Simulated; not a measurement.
## Single-point calculation of Ca2MgWO6

System: Ca2MgWO6 (Fm-3m, 20 atoms in the cell).
Method: DFT PBE, scalar-relativistic, plane waves, PAW, no spin polarisation.

The structure derives from a Materials Project entry. It belongs to a series of runs on one base structure; here: all 4 sites taken by Ca. Figures and captions count atoms from 1; the log counts them from 0 in places.

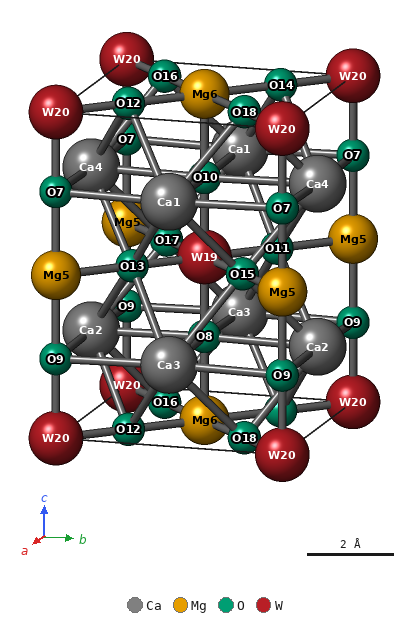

**Figure 1.** The structure (ball-and-stick view of the cell of the calculation, seen slightly off an axis; atoms are numbered from 1 in the order of the input). An atom can appear more than once, as a periodic image.

Summary:

```tsv
quantity	value
outcome	converged
space group (tolerance 0.01 Å)	Fm-3m (225)
electrons treated	160
free energy	−38717.4650 eV
Fermi energy	10.164 eV
gap on the k-point mesh	2.86 eV
pressure	0.01 GPa
largest force (length of the vector)	under 0.001 eV/Å
hardware	8 threads of AMD EPYC (Zen 5), 32 GiB of memory available, shared host
wall time	0.99 s (CPU time 6.7 s)
peak memory	1.4 GiB
```

Notes:

Spin–orbit coupling is left out, which matters for W.

Input:
```yaml
crystal:
  lattice:
    - [0.0, -3.9303824515, 3.9303824515]
    - [0.0, 3.9303824515, 3.9303824515]
    - [-7.8607649031, 0.0, 0.0]
  atoms:
    - { symbol: Ca, position: [0.0, 0.5, 0.75] }
    - { symbol: Ca, position: [0.5, 0.0, 0.25] }
    - { symbol: Ca, position: [0.0, 0.5, 0.25] }
    - { symbol: Ca, position: [0.5, 0.0, 0.75] }
    - { symbol: Mg, position: [0.0, 0.0, 0.5] }
    - { symbol: Mg, position: [0.5, 0.5, 0.0] }
    - { symbol: O, position: [0.0, 0.0, 0.756236421] }
    - { symbol: O, position: [0.5, 0.5, 0.256236421] }
    - { symbol: O, position: [1.0, 0.0, 0.243763579] }
    - { symbol: O, position: [0.5, 0.5, 0.743763579] }
    - { symbol: O, position: [0.256236421, 0.743763579, 0.5] }
    - { symbol: O, position: [0.756236421, 0.243763579, 0.0] }
    - { symbol: O, position: [0.743763579, 0.256236421, 0.5] }
    - { symbol: O, position: [0.243763579, 0.756236421, 1.0] }
    - { symbol: O, position: [0.743763579, 0.743763579, 0.5] }
    - { symbol: O, position: [0.243763579, 0.243763579, 0.0] }
    - { symbol: O, position: [0.256236421, 0.256236421, 0.5] }
    - { symbol: O, position: [0.756236421, 0.756236421, 0.0] }
    - { symbol: W, position: [0.5, 0.5, 0.5] }
    - { symbol: W, position: [0.0, 0.0, 1.0] }
basis:
  ecutwfc: 420
kpoints:
  mp_grid: { grid: [4, 4, 2] }
hamiltonian:
  xc: pbe
scf:
  occupations: { method: gaussian, width: 0.02 }
output:
  forces: true
  stress: true
  eigenvalues: true
```

Launch command:
```bash
dft run input.yaml --threads 8 --pin off --max-ram 14336MiB --backend cpu --events-out ev --progress --plain --runs-dir out
```

Output:
```
Engine: dft, x86_64-unknown-linux-gnu
Pseudopotentials: kind: paw
Pseudopotential: Ca, paw, valence charge 10, recommended cutoff 420 eV (normal), Ca.paw
Pseudopotential: Mg, paw, valence charge 10, recommended cutoff 420 eV (normal), Mg.paw
Pseudopotential: O, paw, valence charge 6, recommended cutoff 420 eV (normal), O.paw
Pseudopotential: W, paw, valence charge 14, recommended cutoff 420 eV (normal), W.paw
Functional definition: PBE
  parameter kappa = 0.804
  parameter beta = 0.06672455060314922
  exchange = pbe_x(kappa = kappa, mu = beta*pi^2/3)
  correlation = pbe_c(beta = beta)
Crystal: 20 atoms, lattice volume = 242.865 Å³
Basis set: ecut = 420 eV, 4767 PW (Γ), exchange–correlation on 80×80×108 points (8 copies of the dense FFT grid, shifted against one another)
Bands: 100, of which v1, the nominal top of the filled ones, is band 80 counted from 1 (79 counted from 0)
Symmetry: 32 space group operations
Space group: Fm-3m (ITA 225), of the structure as read, at distance tolerance 6.2e-5 Å
k-points: 12 of 32
Non-local potential: Ca, projectors of the file, l = 0: 3, l = 1: 2, l = 2: 2
Non-local potential: Mg, projectors of the file, l = 0: 3, l = 1: 2, l = 2: 1
Non-local potential: O, projectors of the file, l = 0: 2, l = 1: 2, l = 2: 1
Non-local potential: W, projectors of the file, l = 0: 3, l = 1: 2, l = 2: 2, l = 3: 1
PAW form: soft (Blöchl's): semilocal exchange-correlation on the pseudo side does not see the compensation charge
PAW one-centre angular grid: Ca, 110 points (default); XC on 64 Gauss nodes
PAW one-centre angular grid: Mg, 110 points (default); XC on 64 Gauss nodes
PAW one-centre angular grid: O, 110 points (default); XC on 64 Gauss nodes
PAW one-centre angular grid: W, 590 points (default); XC on 64 Gauss nodes
Initial density: superposition of atomic densities (neutral atoms: chi_scale 0, normalization atom), corrected by the library's trained network
Initial wavefunctions: pseudopotential atomic-orbital guess
Functional: x = pbe(κ = 0.804, μ = 0.2195149727645171), c = pbe(β = 0.06672455060314922)
SCF iter   1: F=—  HF=-38717.464381 eV  |F-HF|=—  |Δ(HF+E_count)|=         —  Δρ=1.21e-3  dr2=2.94e-3  ethr=1.77e-3  ⟨swp⟩=8.4  Hψ=5784  notcnv=0  defer=27
preconditioner: auto → Resta (q_TF=auto, 2.545 Å⁻¹)  ε∞=4.4  [insulator: Δε(μ)=2.862 eV  Ē_g=14.246 eV  σ=0.020 eV  W_gap=1.00  n_scr=66 (ndim 8)  ℏωp=26.1 eV  f_vac=0.003  D(μ)=0.00/eV (n_scr^D=0)  ε∞_Penn≈4.4]
SCF iter   2: F=—  HF=-38717.464343 eV  |F-HF|=—  |Δ(HF+E_count)|=   3.76e-5  Δρ=6.25e-4  dr2=3.70e-4  ethr=1.83e-6  ⟨swp⟩=2.5  Hψ=2400  notcnv=0  defer=107
SCF iter   3: F=—  HF=-38717.464987 eV  |F-HF|=—  |Δ(HF+E_count)|=   6.44e-4  Δρ=2.24e-4  dr2=8.68e-5  ethr=2.31e-7  ⟨swp⟩=2.0  Hψ=1421  notcnv=0  defer=54
automatic band count: iteration 3 solves 93 bands in place of 100: the levels show a gap, and the empty bands left out lie too high to hold charge; the band table lists the bands solved (type scf.n_extra_bands for more)
SCF iter   4: F=—  HF=-38717.464965 eV  |F-HF|=—  |Δ(HF+E_count)|=   2.23e-5  Δρ=8.04e-5  dr2=1.46e-5  ethr=5.42e-8  ⟨swp⟩=2.0  Hψ=1874  notcnv=0  defer=54
SCF iter   5: F=—  HF=-38717.464972 eV  |F-HF|=—  |Δ(HF+E_count)|=   7.51e-6  Δρ=2.98e-5  dr2=1.12e-6  ethr=9.12e-9  ⟨swp⟩=2.0  Hψ=1382  notcnv=0  defer=54
SCF iter   6: F=-38717.464975 eV  HF=-38717.464975 eV  |F-HF|=6.24e-9  |Δ(HF+E_count)|=   2.53e-6  Δρ=5.21e-6  dr2=5.43e-8  ethr=6.25e-11  ⟨swp⟩=9.9  Hψ=5528  notcnv=0
SCF 1 converged in 6 iterations: F = -38717.464975 eV  dr2 = 5.43e-8
  greatest PAW one-centre occupation: 1.000 electrons in one spin orbital (limit 2), on the Mg atom at site 5 (counted from 0), in its partial waves of l = 0
SCF converged after 6 iterations
Free energy (F): -38717.464975 eV
Harris-Foulkes:  -38717.464975 eV  (|F-HF|=6.24e-9)
Internal energy: -38717.464975 eV  (E = F + TS)
E sigma→0 (E₀):  -38717.464975 eV
Fermi energy:    10.164135 eV
--- Per-component energies (eV) ---
  E_band       = -1511.839261
  E_kinetic    = 4269.907835
  E_local      = -11451.758592  (includes V_loc(G=0)·N_el)
  E_nonlocal   = 1010.248675
  E_hartree    = 4010.288597
  E_xc         = -2034.522629
  E_vxc        = -2377.397220  (∫ρ·V_xc dr)
  E_paw        = -23034.447952  (= ΣΔE_a)
  E_vpaw       = -983.451252  (= ΣTr[D̂ρ^β])
  E_aug_tail   = 0.029215  (compensation charges beyond the density's cutoff)
  E_ewald      = -11487.210124
  E_smearing   = -0.000000  (= −TS)
  E_closure    = 0.000000  (closes the sum)
  Σ components = -38717.464975   (vs F -38717.464975, Δ=0.00e0)
--- Forces (eV/Å), atoms counted from 1 ---
  atom   1  Ca     0.00000000    -0.00000000    -0.00000000
  atom   2  Ca    -0.00000000    -0.00000000    -0.00000000
  atom   3  Ca    -0.00000000     0.00000000     0.00000000
  atom   4  Ca     0.00000000     0.00000000     0.00000000
  atom   5  Mg     0.00000000     0.00000000     0.00000000
  atom   6  Mg     0.00000000     0.00000000     0.00000000
  atom   7  O     -0.00047506     0.00000000    -0.00000000
  atom   8  O     -0.00047506     0.00000000     0.00000000
  atom   9  O      0.00047506    -0.00000000     0.00000000
  atom  10  O      0.00047506    -0.00000000    -0.00000000
  atom  11  O      0.00000000    -0.00045889    -0.00000000
  atom  12  O      0.00000000    -0.00045889    -0.00000000
  atom  13  O      0.00000000     0.00045889     0.00000000
  atom  14  O      0.00000000     0.00045889     0.00000000
  atom  15  O     -0.00000000     0.00000000    -0.00045889
  atom  16  O      0.00000000    -0.00000000    -0.00045889
  atom  17  O      0.00000000     0.00000000     0.00045889
  atom  18  O      0.00000000    -0.00000000     0.00045889
  atom  19  W      0.00000000     0.00000000     0.00000000
  atom  20  W      0.00000000    -0.00000000    -0.00000000
  max |Σ_I F_I| component: 2.13e-17 eV/Å
--- Stress (GPa, compression-positive) ---
        0.010906       0.000000       0.000000
        0.000000       0.011657       0.000000
        0.000000       0.000000       0.011657
  P = ⅓ Tr σ = 0.0114 GPa (0.114 kbar)
--- Band table (eV; the first three rows and the last of 12) ---
  k-point 0: bands = ["-65.7055", "-65.7055", "-63.2569", "-63.2569", "-30.8413", "-30.8388", "-30.8316", "-30.8271", "-30.0260", "-30.0260", "-30.0257", "-30.0257", "-30.0257", "-30.0257", "-29.9809", "-29.9809", "-29.9808", "-29.9807", "-29.9807", "-29.9781", "-11.9805", "-11.8937", "-11.8937", "-11.8507", "-11.8507", "-11.8507", "-11.7880", "-11.7879", "-11.7879", "-11.7788", "-11.7788", "-11.7680", "-9.0696", "-8.4873", "-8.3237", "-7.9758", "-7.9756", "-7.9439", "-7.4938", "-7.4265", "-7.4261", "-7.4261", "-7.3560", "-7.3560", "2.9884", "3.2659", "3.6556", "4.0587", "4.0587", "4.0588", "4.6131", "4.6215", "4.6217", "4.8021", "4.8021", "5.0551", "5.5510", "5.5512", "5.5512", "5.8305", "5.8305", "5.9906", "6.8001", "6.8001", "6.8054", "6.8675", "7.2133", "7.2133", "7.5841", "7.5841", "7.5841", "7.8982", "7.8982", "8.1355", "8.1357", "8.1357", "8.6486", "8.7362", "8.7362", "8.7364", "11.5919", "11.6140", "11.6140", "11.6141", "12.8602", "12.8602", "13.3436", "13.3436", "13.5806", "14.2636", "14.2636", "14.2636", "14.5880"]
  k-point 1: bands = ["-65.7055", "-65.7055", "-63.2569", "-63.2569", "-30.8401", "-30.8401", "-30.8294", "-30.8294", "-30.0258", "-30.0258", "-30.0258", "-30.0258", "-30.0242", "-30.0242", "-29.9809", "-29.9809", "-29.9808", "-29.9808", "-29.9808", "-29.9808", "-11.8882", "-11.8882", "-11.8723", "-11.8723", "-11.8723", "-11.8723", "-11.8096", "-11.8096", "-11.7834", "-11.7834", "-11.7834", "-11.7834", "-8.7935", "-8.7935", "-8.1657", "-8.1657", "-7.9598", "-7.9598", "-7.4323", "-7.4323", "-7.3908", "-7.3908", "-7.3908", "-7.3908", "3.4551", "3.4551", "3.8543", "3.8543", "4.1906", "4.1906", "4.3653", "4.3653", "4.3653", "4.3653", "4.6170", "4.6170", "5.7025", "5.7025", "5.7025", "5.7025", "6.1792", "6.1792", "7.0961", "7.0961", "7.0961", "7.0961", "7.1981", "7.1981", "7.3006", "7.3006", "7.8617", "7.8617", "7.8617", "7.8617", "8.2074", "8.2074", "8.2074", "8.2074", "8.6918", "8.6918", "11.5963", "11.5963", "12.2924", "12.2924", "12.2924", "12.2924", "13.9148", "13.9148", "14.0099", "14.0099", "14.4114", "14.4114", "14.7841"]
  k-point 2: bands = ["-65.7055", "-65.7055", "-63.2569", "-63.2569", "-30.8405", "-30.8368", "-30.8336", "-30.8285", "-30.0257", "-30.0257", "-30.0252", "-30.0251", "-30.0250", "-30.0250", "-29.9816", "-29.9815", "-29.9810", "-29.9810", "-29.9807", "-29.9788", "-11.9578", "-11.8962", "-11.8792", "-11.8645", "-11.8486", "-11.8401", "-11.8252", "-11.8045", "-11.7981", "-11.7893", "-11.7853", "-11.7711", "-8.9199", "-8.4527", "-8.3095", "-8.0372", "-8.0123", "-8.0081", "-7.5004", "-7.4576", "-7.4534", "-7.4101", "-7.3351", "-7.2879", "3.2342", "3.5429", "3.8860", "4.0292", "4.1479", "4.1709", "4.2594", "4.2717", "4.4756", "4.4772", "4.6769", "4.8618", "5.5845", "5.6303", "5.8350", "6.0708", "6.1484", "6.3261", "6.7036", "6.7078", "6.7779", "6.9143", "7.0753", "7.2497", "7.3409", "7.5953", "7.6016", "7.6396", "7.7000", "7.9121", "7.9190", "8.0750", "8.4326", "8.4371", "8.5136", "8.6319", "11.7666", "11.8719", "11.8730", "11.9184", "12.6174", "12.6996", "13.6778", "13.7185", "14.1435", "14.4853", "14.5096", "14.5398", "14.7124"]
  k-point 11: bands = ["-65.7055", "-65.7055", "-63.2569", "-63.2569", "-30.8352", "-30.8352", "-30.8352", "-30.8352", "-30.0258", "-30.0258", "-30.0258", "-30.0258", "-30.0244", "-30.0244", "-29.9822", "-29.9822", "-29.9795", "-29.9795", "-29.9795", "-29.9795", "-11.9484", "-11.9484", "-11.9261", "-11.9261", "-11.8371", "-11.8371", "-11.8371", "-11.8371", "-11.7741", "-11.7741", "-11.7727", "-11.7727", "-8.4325", "-8.4325", "-8.3158", "-8.3158", "-8.0272", "-8.0272", "-7.4243", "-7.4243", "-7.4243", "-7.4243", "-7.3426", "-7.3426", "3.2929", "3.2929", "4.0883", "4.0883", "4.1170", "4.1170", "4.1170", "4.1170", "4.8065", "4.8065", "4.9793", "4.9793", "6.0633", "6.0633", "6.0633", "6.0633", "6.2276", "6.2276", "6.5600", "6.5600", "6.5600", "6.5600", "7.1116", "7.1116", "7.2027", "7.2027", "7.3078", "7.3078", "7.3078", "7.3078", "7.4255", "7.4255", "8.1756", "8.1756", "8.1756", "8.1756", "12.2037", "12.2037", "12.2037", "12.2037", "12.8563", "12.8563", "14.9110", "14.9110", "14.9110", "14.9110", "14.9636", "14.9636", "15.0592"]
```
